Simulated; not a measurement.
# Phonon calculation, with input and output: AgI

AgI (Fm-3m, 2 atoms in the cell), computed with DFT, LDA, PAW with the program's default frozen-core files, scalar-relativistic; harmonic phonons by finite displacements, no spin polarisation.

The structure derives from an entry of the Crystallography Open Database. It belongs to a series of runs on one base structure; here: zone-centre phonons by PAW under 2 GPa.

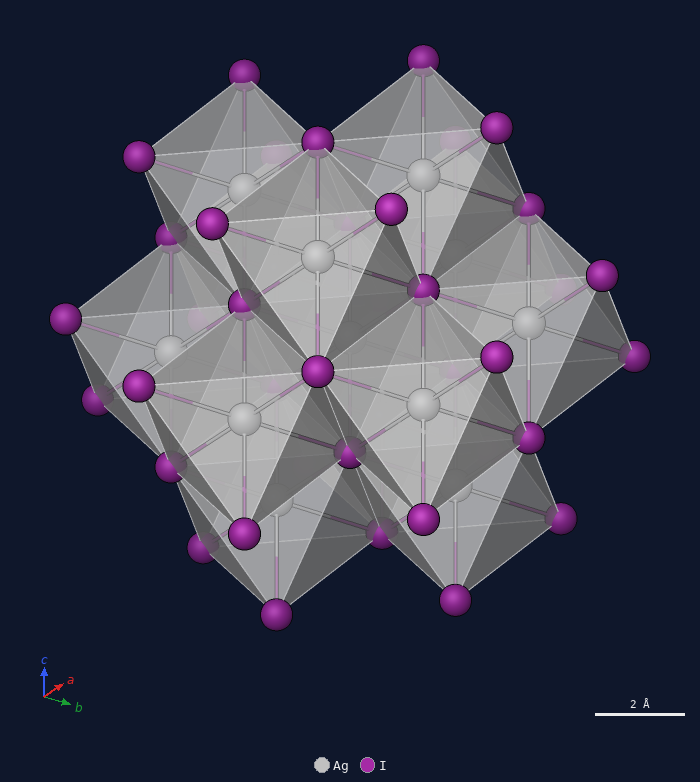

Fig. 1: The structure as given in the input (polyhedral view of the cell 4 times as large as that of the calculation, set on its symmetry axes, seen at an oblique angle; polyhedra are completed across the faces of the cell).

Summary:

| quantity | value |
| --- | --- |
| outcome | converged |
| space group (tolerance 0.01 Å) | Fm-3m (225) |
| electrons treated | 36 |
| free energy | −14814.2264 eV |
| Fermi energy | 11.604 eV |
| gap on the k-point mesh | 0.06 eV |
| largest force (length of the vector) | under 0.001 eV/Å |
| hardware | 1 thread of Intel Xeon (Sapphire Rapids), 32 GiB of memory available, shared host |
| wall time | 20 s |
| peak memory | 0.51 GiB |

Input:
```yaml
crystal:
  lattice:
    - [2.9175344701, 2.9175344701, 0.0]
    - [-2.9175344701, 2.9175344701, 0.0]
    - [0.0, 2.9175344701, 2.9175344701]
  atoms:
    - { symbol: Ag, position: [0.5, 0.5, 0.0] }
    - { symbol: I, position: [0.0, 0.0, 0.0] }
kpoints:
  mp_grid: { grid: [12, 12, 12] }
scf:
  occupations: { method: fixed }
hamiltonian:
  xc: lda
  pseudopotentials: { kind: paw }
phonons:
  supercell: [1, 1, 1]
```

Run as:
```bash
dft run input.yaml --threads 1 --pin off --max-ram 3072MiB --backend cpu --events-out ev --progress --plain --runs-dir out
```

The program's output:
```
Engine: dft, x86_64-unknown-linux-gnu
Pseudopotentials: kind: paw
Pseudopotential: Ag, paw, valence charge 19, recommended cutoff 420 eV (normal), Ag.paw
Pseudopotential: I, paw, valence charge 17, recommended cutoff 420 eV (normal), I.paw
Functional definition: SPW92
  exchange = slater_x
  correlation = pw_c
Crystal: 2 atoms, lattice volume = 49.668 Å³
Basis set: ecut = 420 eV, 941 PW (Γ)
Bands: 22, of which v1, the nominal top of the filled ones, is band 18 counted from 1 (17 counted from 0)
Symmetry: 48 space group operations
k-points: 72 of 1728
Non-local potential: Ag, projectors of the file, l = 0: 3, l = 1: 2, l = 2: 2, l = 3: 1
Non-local potential: I, projectors of the file, l = 0: 2, l = 1: 2, l = 2: 2, l = 3: 2
PAW form: soft (Blöchl's): semilocal exchange-correlation on the pseudo side does not see the compensation charge
PAW frozen core: Ag, regenerated for the run's functional, and the local potential with it (the file was generated under x = pbe(κ = 0.804, μ = 0.2195149727645171), c = pbe(β = 0.06672455060314922))
PAW frozen core: I, regenerated for the run's functional, and the local potential with it (the file was generated under x = pbe(κ = 0.804, μ = 0.2195149727645171), c = pbe(β = 0.06672455060314922))
PAW one-centre angular grid: Ag, 590 points (default); XC on 64 Gauss nodes
PAW one-centre angular grid: I, 590 points (default); XC on 64 Gauss nodes
Initial density: superposition of atomic densities (neutral atoms: chi_scale 0, normalization atom), corrected by the library's trained network
Initial wavefunctions: pseudopotential atomic-orbital guess
Functional: x = slater, c = lda
SCF iter   1: F=—  HF=-14814.235617 eV  |F-HF|=—  |Δ(HF+E_count)|=         —  Δρ=8.68e-3  dr2=2.75e-2  ethr=1.77e-3  ⟨swp⟩=4.9  Hψ=6193  notcnv=0  defer=139
preconditioner: auto → none  [insulator: Δε(μ)=0.274 eV  Ē_g=10.122 eV  n_scr=14 (ndim 8)  ℏωp=22.4 eV  f_vac=0.026  ε∞_Penn≈5.9]
SCF iter   2: F=—  HF=-14814.228149 eV  |F-HF|=—  |Δ(HF+E_count)|=   7.47e-3  Δρ=4.24e-3  dr2=6.09e-3  ethr=7.65e-5  ⟨swp⟩=2.7  Hψ=3588  notcnv=0  defer=139
SCF iter   3: F=—  HF=-14814.226490 eV  |F-HF|=—  |Δ(HF+E_count)|=   1.66e-3  Δρ=1.77e-3  dr2=5.69e-4  ethr=1.69e-5  ⟨swp⟩=2.8  Hψ=3168  notcnv=0  defer=140
SCF iter   4: F=—  HF=-14814.226402 eV  |F-HF|=—  |Δ(HF+E_count)|=   8.82e-5  Δρ=5.10e-4  dr2=4.43e-5  ethr=1.58e-6  ⟨swp⟩=2.0  Hψ=1853  notcnv=0  defer=139
SCF iter   5: F=—  HF=-14814.226395 eV  |F-HF|=—  |Δ(HF+E_count)|=   7.57e-6  Δρ=2.98e-5  dr2=3.78e-7  ethr=1.23e-7  ⟨swp⟩=1.0  Hψ=1588  notcnv=0  defer=136
SCF iter   6: F=—  HF=-14814.226404 eV  |F-HF|=—  |Δ(HF+E_count)|=   9.12e-6  Δρ=8.80e-6  dr2=5.44e-8  ethr=1.05e-9  ⟨swp⟩=2.1  Hψ=2250  notcnv=0  defer=135
SCF iter   7: F=—  HF=-14814.226404 eV  |F-HF|=—  |Δ(HF+E_count)|=   1.74e-8  Δρ=1.10e-6  dr2=6.83e-10  ethr=1.51e-10  ⟨swp⟩=2.0  Hψ=2089  notcnv=0  defer=135
SCF iter   8: F=-14814.226404 eV  HF=-14814.226404 eV  |F-HF|=1.82e-11  |Δ(HF+E_count)|=  2.56e-10  Δρ=1.91e-7  dr2=1.42e-11  ethr=1.00e-12  ⟨swp⟩=8.5  Hψ=8473  notcnv=0
SCF 1 converged in 8 iterations: F = -14814.226404 eV  dr2 = 1.42e-11
  greatest PAW one-centre occupation: 1.002 electrons in one spin orbital (limit 2), on the Ag atom at site 0 (counted from 0), in its partial waves of l = 0
Symmetry: 8 space group operations
k-points: 163 of 1728 (time reversal used)
Initial density: handed on by an earlier stage of this run
Initial wavefunctions: those handed on with the density
iter 1 solved again at ethr=3.79e-8 eV; its pass at ethr=3.10e-3 eV (dr2=1.37e-5 eV) is discarded
SCF iter   1: F=—  HF=-14814.226389 eV  |F-HF|=—  |Δ(HF+E_count)|=         —  Δρ=1.34e-4  dr2=7.47e-6  ethr=3.79e-8  ⟨swp⟩=2.9  Hψ=16889  notcnv=0  defer=316
preconditioner: auto → none  [insulator: Δε(μ)=0.061 eV  Ē_g=10.193 eV  n_scr=14 (ndim 8)  ℏωp=22.4 eV  f_vac=0.023  ε∞_Penn≈5.8]
SCF iter   2: F=—  HF=-14814.226392 eV  |F-HF|=—  |Δ(HF+E_count)|=   2.12e-6  Δρ=3.86e-5  dr2=2.45e-7  ethr=2.07e-8  ⟨swp⟩=2.0  Hψ=5864  notcnv=0  defer=231
SCF iter   3: F=—  HF=-14814.226399 eV  |F-HF|=—  |Δ(HF+E_count)|=   7.28e-6  Δρ=1.99e-5  dr2=3.78e-8  ethr=6.79e-10  ⟨swp⟩=2.1  Hψ=5699  notcnv=0  defer=192
SCF iter   4: F=—  HF=-14814.226399 eV  |F-HF|=—  |Δ(HF+E_count)|=   2.18e-8  Δρ=4.77e-6  dr2=5.15e-9  ethr=1.05e-10  ⟨swp⟩=2.1  Hψ=5715  notcnv=0  defer=192
SCF iter   5: F=—  HF=-14814.226399 eV  |F-HF|=—  |Δ(HF+E_count)|=  1.87e-10  Δρ=9.83e-7  dr2=1.73e-10  ethr=1.43e-11  ⟨swp⟩=2.0  Hψ=5053  notcnv=0  defer=192
SCF iter   6: F=—  HF=-14814.226399 eV  |F-HF|=—  |Δ(HF+E_count)|=  9.09e-12  Δρ=3.77e-7  dr2=6.94e-11  ethr=1.00e-12  ⟨swp⟩=2.1  Hψ=4799  notcnv=0  defer=192
SCF iter   7: F=-14814.226399 eV  HF=-14814.226399 eV  |F-HF|=1.09e-11  |Δ(HF+E_count)|=  1.46e-11  Δρ=4.98e-8  dr2=9.14e-13  ethr=1.00e-12  ⟨swp⟩=5.0  Hψ=16612  notcnv=0
SCF 2 converged in 7 iterations: F = -14814.226399 eV  dr2 = 9.14e-13
iter 1 solved again at ethr=1.38e-7 eV; its pass at ethr=3.10e-3 eV (dr2=4.96e-5 eV) is discarded
SCF iter   1: F=—  HF=-14814.226392 eV  |F-HF|=—  |Δ(HF+E_count)|=         —  Δρ=1.32e-4  dr2=8.70e-6  ethr=1.38e-7  ⟨swp⟩=3.0  Hψ=17647  notcnv=0  defer=311
SCF iter   2: F=—  HF=-14814.226392 eV  |F-HF|=—  |Δ(HF+E_count)|=   5.79e-7  Δρ=3.20e-5  dr2=1.93e-7  ethr=2.42e-8  ⟨swp⟩=2.0  Hψ=5300  notcnv=0  defer=201
SCF iter   3: F=—  HF=-14814.226399 eV  |F-HF|=—  |Δ(HF+E_count)|=   6.63e-6  Δρ=1.68e-5  dr2=2.78e-8  ethr=5.37e-10  ⟨swp⟩=2.0  Hψ=5865  notcnv=0  defer=199
SCF iter   4: F=—  HF=-14814.226399 eV  |F-HF|=—  |Δ(HF+E_count)|=   1.55e-8  Δρ=3.63e-6  dr2=4.35e-9  ethr=7.72e-11  ⟨swp⟩=2.3  Hψ=6269  notcnv=0  defer=199
SCF iter   5: F=—  HF=-14814.226399 eV  |F-HF|=—  |Δ(HF+E_count)|=   1.22e-9  Δρ=4.60e-7  dr2=3.52e-11  ethr=1.21e-11  ⟨swp⟩=2.0  Hψ=5866  notcnv=0  defer=199
SCF iter   6: F=—  HF=-14814.226399 eV  |F-HF|=—  |Δ(HF+E_count)|=    0.00e0  Δρ=2.47e-7  dr2=2.99e-11  ethr=1.00e-12  ⟨swp⟩=6.0  Hψ=15731  notcnv=0
SCF iter   7: F=-14814.226399 eV  HF=-14814.226399 eV  |F-HF|=3.64e-12  |Δ(HF+E_count)|=  3.64e-12  Δρ=3.62e-8  dr2=2.72e-13  ethr=1.00e-12  ⟨swp⟩=4.9  Hψ=15791  notcnv=0
SCF 3 converged in 7 iterations: F = -14814.226399 eV  dr2 = 2.72e-13
SCF converged after 8 iterations
Free energy (F): -14814.226404 eV
Harris-Foulkes:  -14814.226404 eV  (|F-HF|=1.82e-11)
Internal energy: -14814.226404 eV  (E = F + TS)
E sigma→0 (E₀):  -14814.226404 eV
Fermi energy:    11.603789 eV
--- Per-component energies (eV) ---
  E_band       = -628.099979
  E_kinetic    = 720.363589
  E_local      = -4347.938858  (includes V_loc(G=0)·N_el)
  E_nonlocal   = 3.391777
  E_hartree    = 2097.899212
  E_xc         = -311.093530
  E_vxc        = -363.415603  (∫ρ·V_xc dr)
  E_paw        = -8432.553101  (= ΣΔE_a)
  E_vpaw       = -836.299833  (= ΣTr[D̂ρ^β])
  E_aug_tail   = 0.000311  (compensation charges beyond the density's cutoff)
  E_ewald      = -4545.801827
  E_core_change = 1.506023  (= ΣΔE_core)
  E_smearing   = -0.000000  (= −TS)
  E_closure    = -0.000000  (closes the sum)
  Σ components = -14814.226404   (vs F -14814.226404, Δ=0.00e0)
--- Forces (eV/Å), atoms counted from 1 ---
  atom   1  Ag     0.00000000    -0.00000000     0.00000000
  atom   2  I     -0.00000000     0.00000000     0.00000000
  max |Σ_I F_I| component: 1.65e-29 eV/Å
--- Band table (eV; the first three rows and the last of 72) ---
  k-point 0: bands = ["-79.4396", "-43.0224", "-43.0224", "-43.0224", "-33.6302", "-33.6302", "-33.6265", "-33.6265", "-33.6265", "-2.4327", "7.6225", "7.6225", "7.6694", "7.6694", "7.6694", "9.8438", "9.8438", "9.8438", "12.5537", "19.6975", "19.6975", "19.6975"]
  k-point 1: bands = ["-79.4396", "-43.0225", "-43.0225", "-43.0225", "-33.6302", "-33.6301", "-33.6265", "-33.6264", "-33.6264", "-2.3684", "7.3462", "7.6333", "7.6496", "7.6504", "7.6504", "9.6683", "9.8127", "9.8127", "13.2778", "18.8700", "19.4040", "19.4775"]
  k-point 2: bands = ["-79.4396", "-43.0228", "-43.0226", "-43.0226", "-33.6301", "-33.6300", "-33.6266", "-33.6262", "-33.6262", "-2.1926", "6.7587", "7.5957", "7.6194", "7.6194", "7.6629", "9.4929", "9.6905", "9.6905", "14.6232", "17.4560", "18.0789", "19.3836"]
  k-point 71: bands = ["-79.4396", "-43.0234", "-43.0234", "-43.0231", "-33.6302", "-33.6295", "-33.6260", "-33.6260", "-33.6252", "-1.4391", "6.5107", "6.7910", "6.7910", "8.0932", "8.2622", "8.4022", "8.4022", "9.0195", "14.7741", "17.3431", "18.4578", "18.4578"]
--- Phonons: 2 displaced members + reference (amplitude 0.0025 Å, Σ member SCF iterations 14) ---
  symmetry images taken by strict's conditions (phonons.symmetry_images: auto; settled by no image being taken that strict refuses); asymmetry of the core-correction force 1.1e-14 eV/Å at the most on a site, 1.4e-14 eV/Å summed over every site of the supercell
  ASR residual: 1.094e-4 → 0.000e0 eV/Å²; symmetrization residual: 5.568e-5 eV/Å²
  largest component of a force at the reference: 1.7e-29 eV/Å
  ASR residual per site (eV/Å²): 4.44e-5 1.09e-4
  Γ frequencies (cm⁻¹): 0.00 0.00 0.00 85.87 85.87 85.87
  density of states and harmonic sums: on the 18×18×21 q-mesh, interpolated from the force constants of a 1×1×1 supercell (no non-analytic term)
  largest difference from the sums on the solved wave vectors: F 7.51e-1 eV, S 1.01e-3 and C_V 2.58e-4 eV/K
  zero-point energy: 0.021996 eV/cell   skipped modes (ω ≤ 0): 3   left out of the sums: 7.35e-5 of the cell's modes: C_V's classical limit lies that fraction below 3 k_B per atom; for a crystal, a wire or a layer, F and S can be off by more, and a phonons.interpolated_qmesh denser along its periods is the remedy for the sampling
```

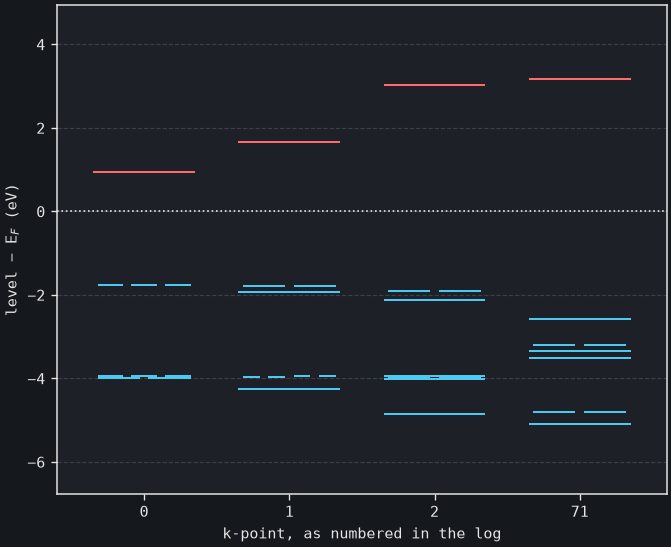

Fig. 2: Kohn–Sham levels near the Fermi level (dotted) at the few k-points that the log prints; levels within 0.02 eV of each other stand side by side. Among these points the highest filled and lowest empty levels are 2.71 eV apart; the gap on the full mesh, 0.06 eV, has an edge at a point that isn't printed.
